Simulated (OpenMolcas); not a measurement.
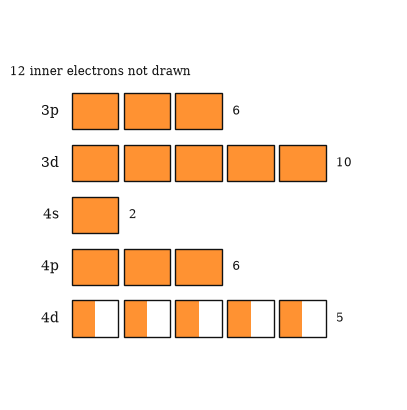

Figure 1. The outer shells of the leading configuration of the lowest level: a box for each of the 2l + 1 orbitals, shaded by the share of the shell that is filled, with the electron count at the right.

## Multiconfigurational calculation for Tc²⁺

Tc²⁺. Computed at this level: state-averaged SS-CASPT2, IPEA shift 0, imaginary shift 0.1 hartree, closed shells 4s 4p correlated, active space 5 electrons in the shells 4d 5d, basis ANO-RCC-VTZP, DKH2 scalar Hamiltonian, spin-orbit coupling by RASSI with atomic mean-field integrals (OpenMolcas).

### Input
```
&GATEWAY
Coord
1

Tc 0.0 0.0 0.0
Basis=ANO-RCC-VTZP
Group=XYZ
NoMove
AngMom=0.0 0.0 0.0
AMFI
&SEWARD
&RASSCF
FileOrb=start.orb
Symmetry=1
Spin=6
nActEl=5 0 0
Inactive=9 9
Ras2=5 0
CIRoot=1 1 1
SDav=1
CIMx=300
Iter=120 100
PrWF=0.3
OrbListing=Nothing
MaxOrb=0
Atom
>>> COPY $Project.JobIph JOBPRE
&RASSCF
FileOrb=start.orb
Symmetry=1
Spin=6
nActEl=5 0 0
Inactive=9 9
Ras2=10 0
CIRoot=1 1 1
SDav=252
CIMx=300
Iter=120 100
PrWF=0.3
OrbListing=Nothing
MaxOrb=0
Atom
>>> COPY $Project.JobIph JOB001
&RASSCF
FileOrb=start.orb
Symmetry=1
Spin=4
nActEl=5 0 0
Inactive=9 9
Ras2=10 0
CIRoot=24 24 1
SDav=1848
CIMx=300
Iter=120 100
PrWF=0.3
OrbListing=Nothing
MaxOrb=0
Atom
>>> COPY $Project.JobIph JOB002
&RASSCF
FileOrb=start.orb
Symmetry=1
Spin=2
nActEl=5 0 0
Inactive=9 9
Ras2=10 0
CIRoot=70 70 1
SDav=500
CIMx=300
Iter=120 100
PrWF=0.3
OrbListing=Nothing
MaxOrb=0
Atom
>>> COPY $Project.JobIph JOB003
&RASSI
NrOfJobIphs=3 1 24 70
1
1 2 3 4 5 6 7 8 9 10 11 12 13 14 15 16 17 18 19 20 21 22 23 24
1 2 3 4 5 6 7 8 9 10 11 12 13 14 15 16 17 18 19 20 21 22 23 24 25 26 27
28 29 30 31 32 33 34 35 36 37 38 39 40 41 42 43 44 45 46 47 48 49 50 51
52 53 54 55 56 57 58 59 60 61 62 63 64 65 66 67 68 69 70
IphNames
JOB001
JOB002
JOB003
EJob
SpinOrbit
DIPRint=1.0
SOCoupling=1000.0
Subsets=2
MEES
Property=10
'ANGMOM' 1 'ANGMOM' 2 'ANGMOM' 3 'MLTPL  1' 1 'MLTPL  1' 2 'MLTPL  1' 3
'AMFI' 1 'AMFI' 2 'AMFI' 3 'MLTPL  2' 6
SOProperty=3
'ANGMOM' 1 'ANGMOM' 2 'ANGMOM' 3
>>> COPY JOB001 $Project.JobIph
&CASPT2
Multistate=1 1
Frozen=8 6
IPEA=0.0
Imaginary=0.1
MaxIter=60
WThr=0.0 0.3 0.05
PrWF=0.5
NoMix
>>> COPY JOB002 $Project.JobIph
&CASPT2
Multistate=24 1 2 3 4 5 6 7 8 9 10 11 12 13 14 15 16 17 18 19 20 21 22
23 24
Frozen=8 6
IPEA=0.0
Imaginary=0.1
MaxIter=60
WThr=0.0 0.3 0.05
PrWF=0.5
NoMix
>>> COPY JOB003 $Project.JobIph
&CASPT2
Multistate=70 1 2 3 4 5 6 7 8 9 10 11 12 13 14 15 16 17 18 19 20 21 22
23 24 25 26 27 28 29 30 31 32 33 34 35 36 37 38 39 40 41 42 43 44 45 46
47 48 49 50 51 52 53 54 55 56 57 58 59 60 61 62 63 64 65 66 67 68 69 70
Frozen=8 6
IPEA=0.0
Imaginary=0.1
MaxIter=60
WThr=0.0 0.3 0.05
PrWF=0.5
NoMix
```

The file start.orb holds starting orbitals from an earlier step. A driver script formed the levels outside the program, from RASSI's spin-orbit matrix and the CASPT2 energies (for multi-state variants, the effective Hamiltonian), averaged over the components of each term or state. The log and the time are those of the CASPT2 step.

Command:
```bash
OMP_NUM_THREADS=1 MOLCAS_MEM=1689 MOLCAS_PROJECT=a pymolcas a.inp > a.log  # once for each step of the input, in one work folder
```

### Log (extracts)
```
--- CASPT2 ---
Orbital specifications:
      -----------------------

      Symmetry species                           1   2
                                                ag  au
      Frozen orbitals                            8   6
      Inactive orbitals                          1   3
      Active orbitals                           10   0
      Secondary orbitals                        17  23
      Deleted orbitals                           0   0
      Number of basis functions                 36  32
Type of calculation                        SS-CASPT2
      Fock operator                              state-specific
      IPEA shift                                 0.00
      Real shift                                 0.00
      Imaginary shift                            0.10
      The input orbitals will be transformed to quasi-canonical
Reference energy:       -4281.7730207617
      E2 (Non-variational):      -0.3575822488
      Shift correction:          -0.0001742383
      E2 (Variational):          -0.3577564871
      Total energy:           -4282.1307772487
      Residual norm:              0.0000008828
      Reference weight:           0.93396
      Contributions to the CASPT2 correlation energy
      Active & Virtual Only:         -0.0532981404
      One Inactive Excited:          -0.1871498931
      Two Inactive Excited:          -0.1171342152
::    CASPT2 Root  1     Total energy:  -4282.13077725
--- CASPT2 ---
Orbital specifications:
      -----------------------

      Symmetry species                           1   2
                                                ag  au
      Frozen orbitals                            8   6
      Inactive orbitals                          1   3
      Active orbitals                           10   0
      Secondary orbitals                        17  23
      Deleted orbitals                           0   0
      Number of basis functions                 36  32
Type of calculation                        MS-CASPT2
      Fock operator                              state-specific
      IPEA shift                                 0.00
      Real shift                                 0.00
      Imaginary shift                            0.10
      The input orbitals will be transformed to quasi-canonical
Reference energy:       -4281.6640059687
      E2 (Non-variational):      -0.3711472999
      Shift correction:          -0.0002857907
      E2 (Variational):          -0.3714330906
      Total energy:           -4282.0354390593
      Residual norm:              0.0000006300
      Reference weight:           0.92828
      Contributions to the CASPT2 correlation energy
      Active & Virtual Only:         -0.0606302415
      One Inactive Excited:          -0.1937454835
      Two Inactive Excited:          -0.1167715750
Reference energy:       -4281.6640059687
      E2 (Non-variational):      -0.3711471285
      Shift correction:          -0.0002857998
      E2 (Variational):          -0.3714329283
      Total energy:           -4282.0354388970
      Residual norm:              0.0000006299
      Reference weight:           0.92828
      Contributions to the CASPT2 correlation energy
      Active & Virtual Only:         -0.0606302593
      One Inactive Excited:          -0.1937453304
      Two Inactive Excited:          -0.1167715388
::    CASPT2 Root  1     Total energy:  -4282.03543906
::    CASPT2 Root  2     Total energy:  -4282.03543890
::    CASPT2 Root  3     Total energy:  -4282.03544405
::    CASPT2 Root  4     Total energy:  -4282.03544273
::    CASPT2 Root  5     Total energy:  -4282.03543991
::    CASPT2 Root  6     Total energy:  -4282.03544084
::    CASPT2 Root  7     Total energy:  -4282.03544178
::    CASPT2 Root  8     Total energy:  -4282.03543894
::    CASPT2 Root  9     Total energy:  -4282.03544713
::    CASPT2 Root 10     Total energy:  -4282.02253317
::    CASPT2 Root 11     Total energy:  -4282.02253317
::    CASPT2 Root 12     Total energy:  -4282.02253317
::    CASPT2 Root 13     Total energy:  -4282.01912150
::    CASPT2 Root 14     Total energy:  -4282.01912147
::    CASPT2 Root 15     Total energy:  -4282.01912174
::    CASPT2 Root 16     Total energy:  -4282.01912211
::    CASPT2 Root 17     Total energy:  -4282.01912214
::    CASPT2 Root 18     Total energy:  -4281.97553384
::    CASPT2 Root 19     Total energy:  -4281.97553525
::    CASPT2 Root 20     Total energy:  -4281.97552211
::    CASPT2 Root 21     Total energy:  -4281.97552856
::    CASPT2 Root 22     Total energy:  -4281.97554297
::    CASPT2 Root 23     Total energy:  -4281.97553575
::    CASPT2 Root 24     Total energy:  -4281.97552174
::    MS-CASPT2 Root  1     Total energy:  -4282.03551239
::    MS-CASPT2 Root  2     Total energy:  -4282.03548052
::    MS-CASPT2 Root  3     Total energy:  -4282.03547210
::    MS-CASPT2 Root  4     Total energy:  -4282.03546160
::    MS-CASPT2 Root  5     Total energy:  -4282.03544651
::    MS-CASPT2 Root  6     Total energy:  -4282.03542447
--- CASPT2 ---
Orbital specifications:
      -----------------------

      Symmetry species                           1   2
                                                ag  au
      Frozen orbitals                            8   6
      Inactive orbitals                          1   3
      Active orbitals                           10   0
      Secondary orbitals                        17  23
      Deleted orbitals                           0   0
      Number of basis functions                 36  32
Type of calculation                        MS-CASPT2
      Fock operator                              state-specific
      IPEA shift                                 0.00
      Real shift                                 0.00
      Imaginary shift                            0.10
      The input orbitals will be transformed to quasi-canonical
Reference energy:       -4281.6169212393
      E2 (Non-variational):      -0.3727395868
      Shift correction:          -0.0002014447
      E2 (Variational):          -0.3729410315
      Total energy:           -4281.9898622708
      Residual norm:              0.0000006032
      Reference weight:           0.92963
      Contributions to the CASPT2 correlation energy
      Active & Virtual Only:         -0.0580251812
      One Inactive Excited:          -0.2018784747
      Two Inactive Excited:          -0.1128359309
Reference energy:       -4281.6169212393
      E2 (Non-variational):      -0.3727386778
      Shift correction:          -0.0002014551
      E2 (Variational):          -0.3729401329
      Total energy:           -4281.9898613722
      Residual norm:              0.0000006036
      Reference weight:           0.92963
      Contributions to the CASPT2 correlation energy
      Active & Virtual Only:         -0.0580253164
      One Inactive Excited:          -0.2018766703
      Two Inactive Excited:          -0.1128366911
::    CASPT2 Root  1     Total energy:  -4281.98986227
::    CASPT2 Root  2     Total energy:  -4281.98986137
::    CASPT2 Root  3     Total energy:  -4281.98986070
::    CASPT2 Root  4     Total energy:  -4281.98985944
::    CASPT2 Root  5     Total energy:  -4281.98986053
::    CASPT2 Root  6     Total energy:  -4281.98986007
::    CASPT2 Root  7     Total energy:  -4281.98986036
::    CASPT2 Root  8     Total energy:  -4281.98985683
::    CASPT2 Root  9     Total energy:  -4281.98986031
::    CASPT2 Root 10     Total energy:  -4281.98985876
::    CASPT2 Root 11     Total energy:  -4281.98985978
::    CASPT2 Root 12     Total energy:  -4281.98986097
::    CASPT2 Root 13     Total energy:  -4281.98986595
::    CASPT2 Root 14     Total energy:  -4281.98059633
::    CASPT2 Root 15     Total energy:  -4281.98059640
::    CASPT2 Root 16     Total energy:  -4281.98059627
::    CASPT2 Root 17     Total energy:  -4281.98059618
::    CASPT2 Root 18     Total energy:  -4281.98059638
::    CASPT2 Root 19     Total energy:  -4281.97468708
::    CASPT2 Root 20     Total energy:  -4281.97468705
::    CASPT2 Root 21     Total energy:  -4281.97468737
::    CASPT2 Root 22     Total energy:  -4281.97468689
::    CASPT2 Root 23     Total energy:  -4281.97468687
::    CASPT2 Root 24     Total energy:  -4281.97468721
::    CASPT2 Root 25     Total energy:  -4281.97468773
::    CASPT2 Root 26     Total energy:  -4281.96048284
::    CASPT2 Root 27     Total energy:  -4281.96048285
::    CASPT2 Root 28     Total energy:  -4281.96047890
::    CASPT2 Root 29     Total energy:  -4281.96048062
::    CASPT2 Root 30     Total energy:  -4281.96047923
```

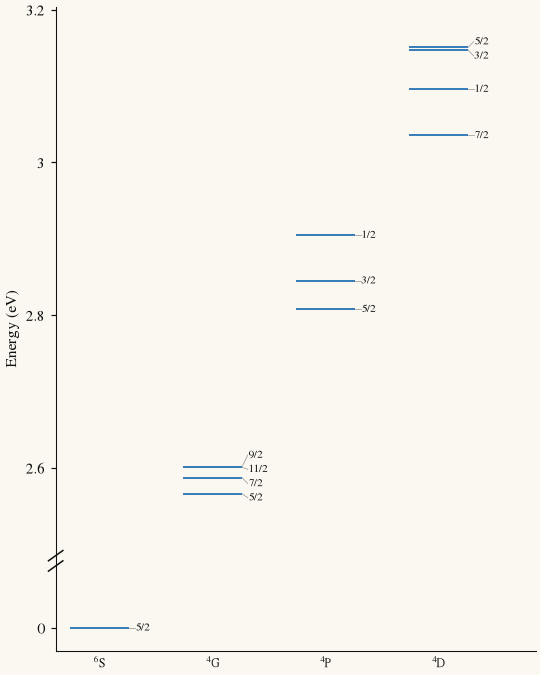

Figure 2. Level diagram of Tc²⁺ (technetium, Z = 43). The lowest level is 4d⁵ ⁶S₅/₂. The first excited level, 4d⁵ ⁴G₅/₂, lies at 2.57 eV. All levels drawn have even parity, so no electric dipole line joins them. The leading LS term holds 83 % of a level on average, 99 % of the ground level. The ground level has g = 2.000. Spin-orbit coupling puts the ground level 0.0190 eV below the lowest spin-free term.

| Configuration | Level | E (eV) | Landé g |
| --- | --- | --- | --- |
| 4d⁵ | ⁶S₅/₂ | 0 | 2.000 |
| 4d⁵ | ⁴G₅/₂ | 2.566 | 0.582 |
| 4d⁵ | ⁴G₇/₂ | 2.587 | 0.987 |
| 4d⁵ | ⁴G₁₁/₂ | 2.601 | 1.272 |
| 4d⁵ | ⁴G₉/₂ | 2.602 | 1.172 |
| 4d⁵ | ⁴P₅/₂ | 2.808 | 1.503 |
| 4d⁵ | ⁴P₃/₂ | 2.845 | 1.535 |
| 4d⁵ | ⁴P₁/₂ | 2.905 | 2.035 |
| 4d⁵ | ⁴D₇/₂ | 3.035 | 1.424 |
| 4d⁵ | ⁴D₁/₂ | 3.096 | 0.630 |
| 4d⁵ | ⁴D₃/₂ | 3.147 | 1.387 |
| 4d⁵ | ⁴D₅/₂ | 3.151 | 1.444 |

### Key numbers

- outcome: converged
- lowest level: 4d⁵ ⁶S₅/₂
- first excited level: 4d⁵ ⁴G₅/₂, 20,696 cm⁻¹
- energy of the lowest spin-free term: −4282.13078 hartree
- energy of the lowest spin-orbit level: −4282.13147 hartree
- CASPT2 correlation energy: −0.3578 hartree
- largest spread among components of a term: 4.7 cm⁻¹
- lowest reference weight: 0.910
- hardware: 1 thread of Intel Xeon (Granite Rapids), 64 GiB of memory available, shared host
- wall time: 23 min

### Remarks

The run is of multi-state type; this report uses its single-state energies. Limits: extra active shells serve correlation only, their own levels not computed; only configurations of the active space are included.
